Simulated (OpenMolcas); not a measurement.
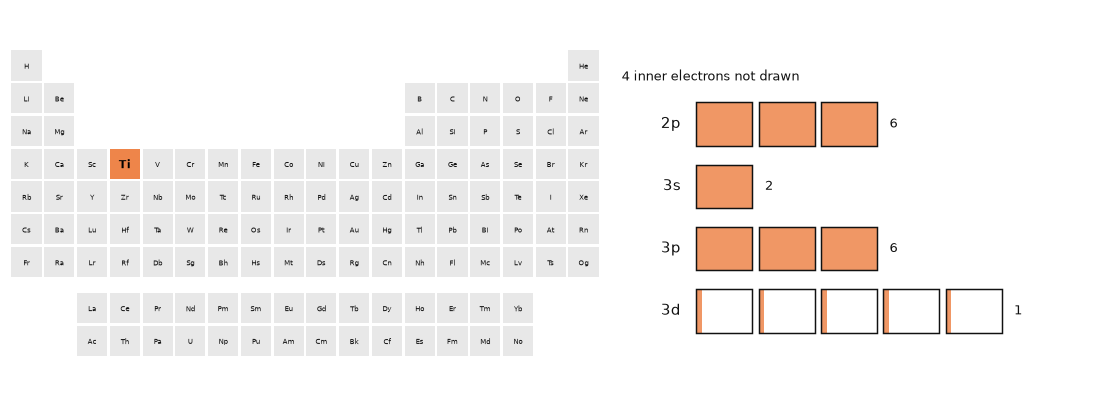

Fig. 1: Left, the place of titanium in the periodic table; right, the outer shells of the leading configuration of the lowest level: a box for each of the 2l + 1 orbitals, shaded by the share of the shell that is filled, with the electron count at the right.

# Ti³⁺: multiconfigurational calculation

Ti³⁺, among 6 point charges of −1 e at 1.97 Å, trigonal prism (D3h), axial distortion 1.07, whose field is part of the energies. Computed at this level: state-averaged CASSCF, active space 1 electron in the shell 3d, basis ANO-RCC-VDZP, DKH2 scalar Hamiltonian, spin-orbit coupling by RASSI with atomic mean-field integrals (OpenMolcas).

Input:
```
&GATEWAY
Coord
1

Ti 0.0 0.0 0.0
Basis=ANO-RCC-VDZP
Group=NoSym
NoMove
AngMom=0.0 0.0 0.0
AMFI
XField
6 Angstrom 0
1.563680 0.000000 1.198250 -1.000000
-0.781840 1.354187 1.198250 -1.000000
-0.781840 -1.354187 1.198250 -1.000000
1.563680 0.000000 -1.198250 -1.000000
-0.781840 1.354187 -1.198250 -1.000000
-0.781840 -1.354187 -1.198250 -1.000000
&SEWARD
&RASSCF
FileOrb=start.orb
Symmetry=1
Spin=2
nActEl=1 0 0
Inactive=9
Ras2=5
CIRoot=5 5 1
SDav=5
CIMx=300
Iter=120 100
PrWF=0.3
OrbListing=Nothing
MaxOrb=0
>>> COPY $Project.JobIph JOB001
&RASSI
NrOfJobIphs=1 5
1 2 3 4 5
IphNames
JOB001
EJob
SpinOrbit
DIPRint=1.0
SOCoupling=1000.0
Subsets=2
Property=9
'ANGMOM' 1 'ANGMOM' 2 'ANGMOM' 3 'MLTPL  1' 1 'MLTPL  1' 2 'MLTPL  1' 3
'AMFI' 1 'AMFI' 2 'AMFI' 3
SOProperty=3
'ANGMOM' 1 'ANGMOM' 2 'ANGMOM' 3
```

The file start.orb holds starting orbitals from an earlier step. A driver script formed the levels outside the program, from RASSI's spin-orbit matrix and the active-space energies, averaged over the components of each term or state.

Hardware: 1 CPU thread, shared host.

Launched with:
```bash
OMP_NUM_THREADS=1 MOLCAS_MEM=1689 MOLCAS_PROJECT=a pymolcas a.inp > a.log  # once for each step of the input, in one work folder
```

The program's output (extracts):
```
--- SEWARD ---
Basis set label: TI.ANO-RCC...5S4P2D1F.

      Electronic valence basis set:
      ------------------
      Associated Effective Charge  22.000000 au
      Associated Actual Charge     22.000000 au
      Nuclear Model: Point charge

      Shell  nPrim  nBasis  Cartesian Spherical Contaminant
         s      21       5        X
         p      15       4        X
         d      10       2                 X
         f       6       1                 X
                  Relativistic Douglas-Kroll-Hess integrals:
                    - DKH order of Hamiltonian: 2
                    - DKH order of Properties : 0
                  Atomic mean-field integrals
--- RASSCF ---
Wave function specifications:
      -----------------------------

      Number of closed shell electrons          18
      Number of electrons in active shells       1
      Max number of holes in RAS1 space          0
      Max nr of electrons in RAS3 space          0
      Number of inactive orbitals                9
      Number of active orbitals                  5
      Number of secondary orbitals              20
      Spin quantum number                      0.5
      State symmetry                             1
Orbital specifications:
      -----------------------

      Symmetry species                           1
                                                 a
      Frozen orbitals                            0
      Inactive orbitals                          9
      Active orbitals                            5
      RAS1 orbitals                              0
      RAS2 orbitals                              5
      RAS3 orbitals                              0
      Secondary orbitals                        20
      Deleted orbitals                           0
      Number of basis functions                 34
      Number of CSFs                             5
      Number of root(s) required                 5
      Iter CI   SX   CI       RASSCF       Energy    max ROT     max BLB   max BLB  Level Ln srch  Step   QN
          iter iter root      energy       change     param      element    value   shift minimum  type update
 Nr of preliminary CI iterations:   1
        1   1    7    0  -855.83825440    0.00E+00   1.95E-01*   9  22 1 -2.38E-01*  0.35   0.00    SX    NO
        2   1    6    0  -855.91540459   -7.72E-02* -2.03E-02    7  20 1  5.29E-02*  0.45   0.00    SX    NO
        3   1    6    0  -855.91721535   -1.81E-03*  8.06E-03    7  20 1  5.88E-03*  0.45   0.00    SX    NO
        4   1    5    0  -855.91732171   -1.06E-04* -1.89E-03    7  20 1  2.20E-03*  0.46   0.00    SX    NO
        5   1    5    0  -855.91732978   -8.07E-06* -7.67E-04    7  14 1  5.66E-04*  0.46   1.41    LS   YES
        6   1    5    0  -855.91733052   -7.35E-07*  8.51E-05    8  10 1 -3.05E-04*  0.46   1.00    QN   YES
        7   1    4    0  -855.91733060   -8.21E-08*  5.60E-05    8  10 1 -1.38E-04*  0.46   1.66    LS   YES
        8   1    4    0  -855.91733062   -1.54E-08*  4.15E-05    5  22 1 -6.54E-05   0.46   1.00    QN   YES
        9   1    3    0  -855.91733062   -3.41E-09  -8.41E-06    7  17 1  8.73E-06   0.46   1.09    QN   YES
      Convergence after  9 iterations
       10   1    3    0  -855.91733062   -1.27E-10  -8.41E-06    7  17 1  2.38E-06   0.46   1.09    QN   YES
      Natural orbitals and occupation numbers for root  1
      sym 1:   1.000000   0.000000   0.000000  -0.000000   0.000000
      Natural orbitals and occupation numbers for root  2
      sym 1:   1.000000   0.000000   0.000000   0.000000  -0.000000
      Natural orbitals and occupation numbers for root  3
      sym 1:   0.000000   0.000000   1.000000   0.000000  -0.000000
::    RASSCF root number  1 Total energy:   -855.92236074
::    RASSCF root number  2 Total energy:   -855.92236073
::    RASSCF root number  3 Total energy:   -855.92177153
::    RASSCF root number  4 Total energy:   -855.91008005
::    RASSCF root number  5 Total energy:   -855.91008004
--- RASSI ---
SPIN-FREE ENERGIES:
  (Shifted by EMIN (a.u.) =       -855.9223607357)

 SF State       Relative EMIN(au)   Rel lowest level(eV)    D:o, cm**(-1)      L_eff

     1             0.0000000000        0.0000000000              0.0000         2.0
     2             0.0000000026        0.0000000710              0.0006         2.0
     3             0.0005892017        0.0160329953            129.3148         2.0
     4             0.0122806890        0.3341745716           2695.2997         2.0
     5             0.0122806907        0.3341746192           2695.3001         2.0
     Dipole printing threshold changed to   1.00000000E+00

++ Dipole transition strengths (spin-free states):
   -----------------------------------------------
     for osc. strength at least  1.00000000E+00

  ( Max oscillator strength is only    1.6365203612711274E-006 )
--
Eigenvalues of complex Hamiltonian:
   -----------------------------------
  (Shifted by EMIN (a.u.) =       -855.9223607357)

 SO State       Relative EMIN(au)   Rel lowest level(eV)    D:o, cm**(-1)     J-value

     1            -0.0007099892        0.0000000000              0.0000         1.1
     2            -0.0007099892        0.0000000000              0.0000         1.1
     3             0.0005269345        0.0336584081            271.4734         2.0
     4             0.0005269345        0.0336584081            271.4734         2.0
     5             0.0006743774        0.0376705353            303.8334         1.2
     6             0.0006743774        0.0376705353            303.8334         1.2
     7             0.0119928598        0.3456621308           2787.9531         2.0
     8             0.0119928598        0.3456621308           2787.9531         2.0
     9             0.0126664016        0.3639901357           2935.7784         1.9
    10             0.0126664016        0.3639901357           2935.7784         1.9
Weights of the five most important spin-orbit-free states for each spin-orbit state.

 SO State  Total energy (au)           Spin-free states, spin, and weights
 -------------------------------------------------------------------------------------------------------
    1        -0.000710       1 0.5  0.4987    2 0.5  0.4987    4 0.5  0.0013    5 0.5  0.0013    3 0.5  0.0000
    2        -0.000710       1 0.5  0.4987    2 0.5  0.4987    4 0.5  0.0013    5 0.5  0.0013    3 0.5  0.0000
    3         0.000527       3 0.5  0.9946    5 0.5  0.0027    4 0.5  0.0027    2 0.5  0.0000    1 0.5  0.0000
    4         0.000527       3 0.5  0.9946    5 0.5  0.0027    4 0.5  0.0027    2 0.5  0.0000    1 0.5  0.0000
    5         0.000674       2 0.5  0.5000    1 0.5  0.5000    3 0.5  0.0000    5 0.5  0.0000    4 0.5  0.0000
    6         0.000674       2 0.5  0.5000    1 0.5  0.5000    3 0.5  0.0000    5 0.5  0.0000    4 0.5  0.0000
    7         0.011993       4 0.5  0.4973    5 0.5  0.4973    3 0.5  0.0054    2 0.5  0.0000    1 0.5  0.0000
    8         0.011993       4 0.5  0.4973    5 0.5  0.4973    3 0.5  0.0054    2 0.5  0.0000    1 0.5  0.0000
    9         0.012666       5 0.5  0.4987    4 0.5  0.4987    2 0.5  0.0013    1 0.5  0.0013    3 0.5  0.0000
   10         0.012666       5 0.5  0.4987    4 0.5  0.4987    2 0.5  0.0013    1 0.5  0.0013    3 0.5  0.0000
 -------------------------------------------------------------------------------------------------------
```

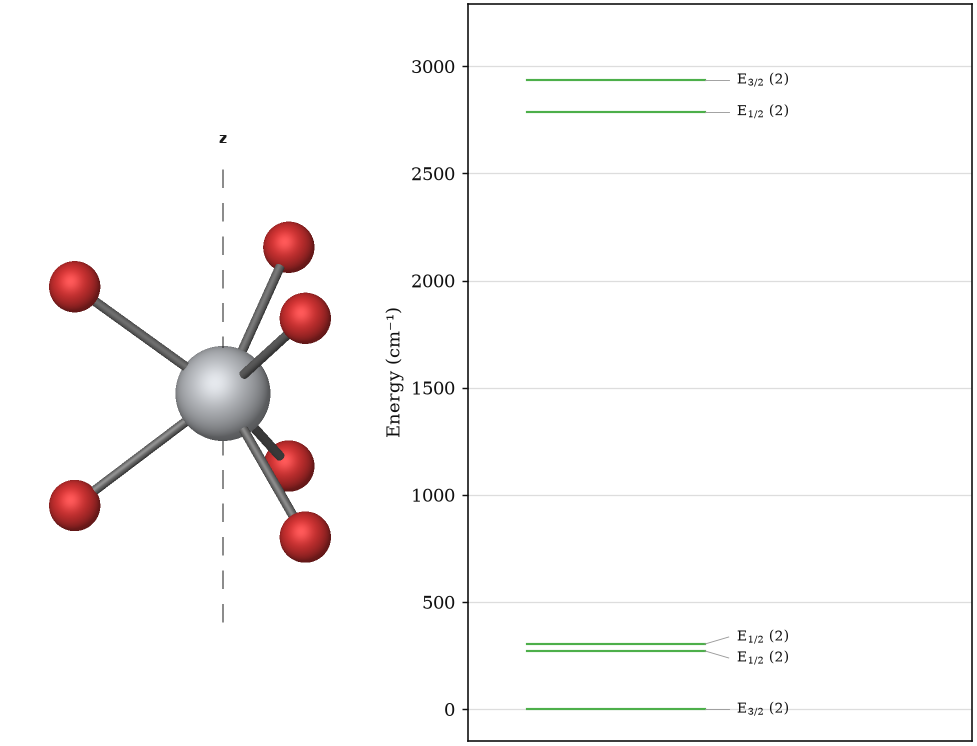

Fig. 2: Ti³⁺ (3d) among 6 point charges of −1 e at 1.97 Å, arranged as: trigonal prism (D3h), axial distortion 1.07, with its levels. Labels give the representation in O, Td, D4 or D3 as the site allows (double group for half-integer spin) where it could be assigned and, in brackets, the degeneracy; spin-free states, where drawn, share the zero of the spin-orbit levels. The ground level is E₃/₂, a Kramers doublet, 100 % from states of spin multiplicity 2. Its principal g values are 0.00, 0.00 and 1.99, easy-axis. The next level lies at 271 cm⁻¹ (E₁/₂).

Summary:

| quantity | value |
| --- | --- |
| outcome | converged |
| energy of the lowest spin-free term | −855.92236 hartree |
| energy of the lowest spin-orbit level | −855.92307 hartree |
| largest spread among components of a term | 0.0 cm⁻¹ |
| wall time | 1.4 s |

Notes:

Limits: point charges lack covalency, field too small at true ligand charges.
